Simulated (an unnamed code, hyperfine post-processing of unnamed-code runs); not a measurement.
# 23Na NMR of paramagnetic Na3MnF6, part 2 of 2

Aim: the shifts that the unpaired electrons of Mn give to the NMR lines of 23Na and 19F in Na3MnF6 at 320 K.

DFT, PBEsol+U, plane-wave PAW, default files, collinear spin, scalar-relativistic.

So far: The structure; The ferromagnetic state.

## (3) Spin flips

Above the ordering point the moments are not free: their couplings set the Weiss constant, which scales every shift. Reversing one ion measures these couplings, and shows at once how much of each shift that ion sends.

The input, input.yaml:

```yaml
crystal:
  lattice:
    - [5.4709, 0.0, 0.0]
    - [0.0, 5.683, 0.0]
    - [-5.3249278758, 0.0, 8.0720802585]
  atoms:
    - { symbol: Mn, position: [0.0, 0.0, 0.0], spin: -3.3 }
    - { symbol: Mn, position: [0.0, 0.5, 0.5], spin: 3.3 }
    - { symbol: Na, position: [0.7591345769, 0.0571752648, 0.2503541499] }
    - { symbol: Na, position: [0.2408654231, 0.5571752648, 0.2496458501] }
    - { symbol: Na, position: [0.2408654231, 0.9428247352, 0.7496458501] }
    - { symbol: Na, position: [0.7591345769, 0.4428247352, 0.7503541499] }
    - { symbol: Na, position: [0.5, 0.0, 0.5] }
    - { symbol: Na, position: [0.5, 0.5, 0.0] }
    - { symbol: F, position: [0.0932683951, 0.7223282405, 0.9308887265] }
    - { symbol: F, position: [0.9067316049, 0.2223282405, 0.5691112735] }
    - { symbol: F, position: [0.9067316049, 0.2776717595, 0.0691112735] }
    - { symbol: F, position: [0.0932683951, 0.7776717595, 0.4308887265] }
    - { symbol: F, position: [0.7780854983, 0.8283930557, 0.0572809313] }
    - { symbol: F, position: [0.2219145017, 0.3283930557, 0.4427190687] }
    - { symbol: F, position: [0.2219145017, 0.1716069443, 0.9427190687] }
    - { symbol: F, position: [0.7780854983, 0.6716069443, 0.5572809313] }
    - { symbol: F, position: [0.3613913808, 0.9360503644, 0.2392184651] }
    - { symbol: F, position: [0.6386086192, 0.4360503644, 0.2607815349] }
    - { symbol: F, position: [0.6386086192, 0.0639496356, 0.7607815349] }
    - { symbol: F, position: [0.3613913808, 0.5639496356, 0.7392184651] }
magnetization:
  spin_polarized: true
kpoints:
  mp_grid: { grid: [5, 4, 3] }
scf:
  lower_state_search: "off"
  occupations: { method: fermi_dirac, width: 0.02 }
hamiltonian:
  xc: pbesol
  hubbard: [{ species: Mn, l: d, u_eff: 3.9 }]
output:
  efg:
    contact_densities: true
    quadrupole_moments_barn: { Mn: 0.33, Na: 0.104 }
  forces: false
```

Run with:

```bash
> dft run input.yaml --threads 4 --pin off --max-ram 16384MiB --backend cpu --events-out ev --progress --plain --runs-dir out
```

The log of the run:

```text
[a pick of lines, long numbers rounded; other set-up, energy and force rows are left out]
[...]
atom   1  Mn V_zz =    -8.970192   η = 0.1829   by run symmetry: allowed   C_q = -71.5764 MHz
[...]
atom   2  Mn V_zz =    -8.970159   η = 0.1829   by run symmetry: allowed   C_q = -71.5762 MHz
[...]
atom   3  Na V_zz =    +0.915509   η = 0.7589   by run symmetry: allowed   C_q = +2.3022 MHz
[...]
atom   4  Na V_zz =    +0.915509   η = 0.7589   by run symmetry: allowed   C_q = +2.3022 MHz
[...]
atom   5  Na V_zz =    +0.915509   η = 0.7589   by run symmetry: allowed   C_q = +2.3022 MHz
[...]
atom   6  Na V_zz =    +0.915509   η = 0.7589   by run symmetry: allowed   C_q = +2.3022 MHz
[...]
atom   7  Na V_zz =    -0.949976   η = 0.2361   by run symmetry: allowed   C_q = -2.3889 MHz
[...]
atom   8  Na V_zz =    -0.949979   η = 0.2361   by run symmetry: allowed   C_q = -2.3889 MHz
[...]
atom   9  F  V_zz =    +9.460231   η = 0.0298   by run symmetry: allowed
[...]
atom  10  F  V_zz =    +9.460252   η = 0.0298   by run symmetry: allowed
[...]
atom  11  F  V_zz =    +9.460231   η = 0.0298   by run symmetry: allowed
[...]
atom  12  F  V_zz =    +9.460252   η = 0.0298   by run symmetry: allowed
[...]
atom  13  F  V_zz =    +9.779392   η = 0.0504   by run symmetry: allowed
[...]
atom  14  F  V_zz =    +9.779412   η = 0.0504   by run symmetry: allowed
[...]
atom  15  F  V_zz =    +9.779392   η = 0.0504   by run symmetry: allowed
[...]
atom  16  F  V_zz =    +9.779412   η = 0.0504   by run symmetry: allowed
[...]
atom  17  F  V_zz =    +4.078020   η = 0.2637   by run symmetry: allowed
[...]
atom  18  F  V_zz =    +4.078028   η = 0.2637   by run symmetry: allowed
[...]
atom  19  F  V_zz =    +4.078020   η = 0.2637   by run symmetry: allowed
[...]
atom  20  F  V_zz =    +4.078028   η = 0.2637   by run symmetry: allowed
[...]
Occupation matrices written to <dir>
```

The job ended after 44 s (4 threads of Arm Neoverse V1, shared host; peak memory 1.9 GiB; 2.8 min of CPU time).

The parallel state has -26214.2230 eV at zero smearing. Each flip reverses one ion with all its periodic images. It gives an energy and, by half the change of the contact field, the share of that set of ions in each shift at 320 K (ppm; atoms of one site can get unlike shares):

| atom reversed | energy (eV) | change (meV) | Na(1) | Na(2) | F(1) | F(2) | F(3) |
| --- | --- | --- | --- | --- | --- | --- | --- |
| Mn1 | -26214.2227 | 0.3 | 173 / 467 | 275 / 954 | 135 / 3600 | 181 / 1990 | 86 / 15800 |

In mean-field theory Θ = ΔE (S + 1) / (6 S k_B): Θ = 1 K. Couplings between an ion and its own images are missing, and in this cell images lie no farther than 1.2 times the shortest distance between magnetic ions, so couplings that may matter are lost and this Θ is not relied on. Θ = 0 is used for the shifts.

## (4) The ladder of functionals

Spin transfer to the ligands hangs on how far the functional delocalises the open shell, so other levels show how much the fields depend on it.

Contact fields (T) with all moments parallel; times on 4 threads of Arm Neoverse V1, shared host. Each level takes the cutoff that its files ask for.

| level | moment (μB) | time | Na(1) | Na(2) | F(1) | F(2) | F(3) |
| --- | --- | --- | --- | --- | --- | --- | --- |
| PBEsol +U Mn 3.9 eV | 8.00 | 42 s | 0.152 | 0.293 | 0.889 | 0.518 | 3.79 |
| r2SCAN | 8.00 | 80 s | 0.119 | 0.328 | 1.55 | 1.13 | 4.90 |
| PBEsol | 8.00 | 33 s | 0.188 | 0.441 | 1.07 | 0.719 | 4.47 |

## (5) From fields to shifts

The shift is δ = B · g μB (S + 1) / (3 k_B (T − Θ)) with g = 2; at 320 K and Θ = 0 K one tesla gives 4198 ppm. The anisotropy is a sum over point dipoles on the Mn ions, scaled alike; on atoms bound to Mn, spin in their own p shell adds an anisotropy that this leaves out.

| site | nucleus | δ_iso (ppm) | reduced anisotropy (ppm) | asymmetry |
| --- | --- | --- | --- | --- |
| Na(1) | 23Na | 640 | 413 | 0.86 |
| Na(2) | 23Na | 1230 | 74 | 0.98 |
| F(1) | 19F | 3730 | 4540 | 0.03 |
| F(2) | 19F | 2170 | 4710 | 0.04 |
| F(3) | 19F | 15900 | 3350 | 0.03 |

The reduced anisotropy is δ_zz − δ_iso, with zz the principal value farthest from δ_iso. The Weiss constant adds its own doubt: exchange couplings from semilocal functionals with a U can miss even their sign, and a Θ lower by 100 K would lower every shift by 24 %.

23Na MAS at 9.4 T (105.9 MHz), 40 kHz, 320 K; contact and dipolar shift alone, no orbital or quadrupolar part; lines under 1.5 % of the strongest are left out. Lines of the NMR spectrum (strongest = 100):

| position (ppm) | label | intensity |
| --- | --- | --- |
| -115.7 | Na(1) -2 | 1.5 |
| 261.9 | Na(1) -1 | 11 |
| 639.6 | Na(1) centre | 100 |
| 1017.2 | Na(1) +1 | 10 |
| 1229.0 | Na(2) centre | 62 |
| 1394.8 | Na(1) +2 | 1.9 |

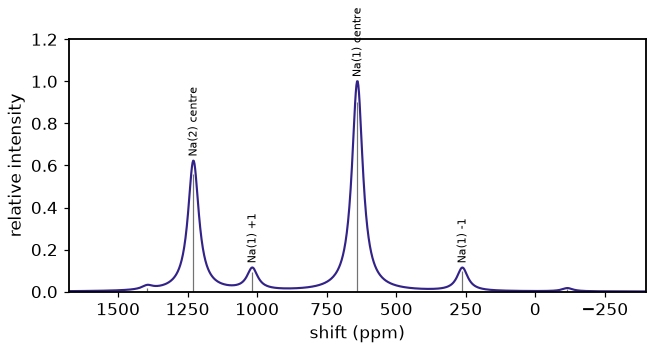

The NMR spectrum, broadened with Lorentzians of width 47 ppm; bars mark the lines.

## (6) What came out

| Item | Value |
| --- | --- |
| spin of Mn | 2.00 |
| Weiss constant, mean field (rough, not used) | 1 K |
| 23Na contact shift at 320 K, Θ = 0 K | 640, 1230 ppm |
| 19F contact shift at 320 K, Θ = 0 K | 3730, 2170, 15900 ppm |

At 320 K the Mn moments shift 23Na on Na(1) by 640 ppm, 23Na on Na(2) by 1230 ppm, 19F on F(1) by 3730 ppm, 19F on F(2) by 2170 ppm and 19F on F(3) by 15900 ppm, scaled with a pure Curie law. No measured Weiss constant is at hand, and the one from single flips is too rough to scale with, so the shifts are given for a pure Curie law; each 30 K of Θ would move them by about 9 %. Over the levels shown that keep the moment, the field at Na(1) runs from 0.119 T (r2SCAN) to 0.188 T (PBEsol). 1 further run of this session (trial settings, or flips that did not finish) is not shown. All this holds only well above the ordering temperature and the strongest exchange, neither of which is computed. The orbital (chemical) shift and the pseudocontact shift from g anisotropy are not included. For anions bound to the magnetic ion the point-dipole anisotropy lacks the spin in their own p orbitals, and their lines are broad and relax fast. On F(3) total and valence fields differ by over a quarter of the total (by up to 0.27 times the total); that core part hangs on the functional and on the program's treatment of the cores, and where it exceeds the total neither size nor sign of the shift is settled. The dipole sum is for a spherical crystallite; bulk susceptibility, which broadens real lines, and quadrupolar couplings are left out.

[Logs are printed without paths, hosts, clocks, repeated set-up lines and the standing remarks that a program may print on its own settings, such as how far it seeks lower states.]

[Hosts, paths, dates, database ids (printed as entryN), source tags and the programs' standing remarks are cut or masked in the printed files.]
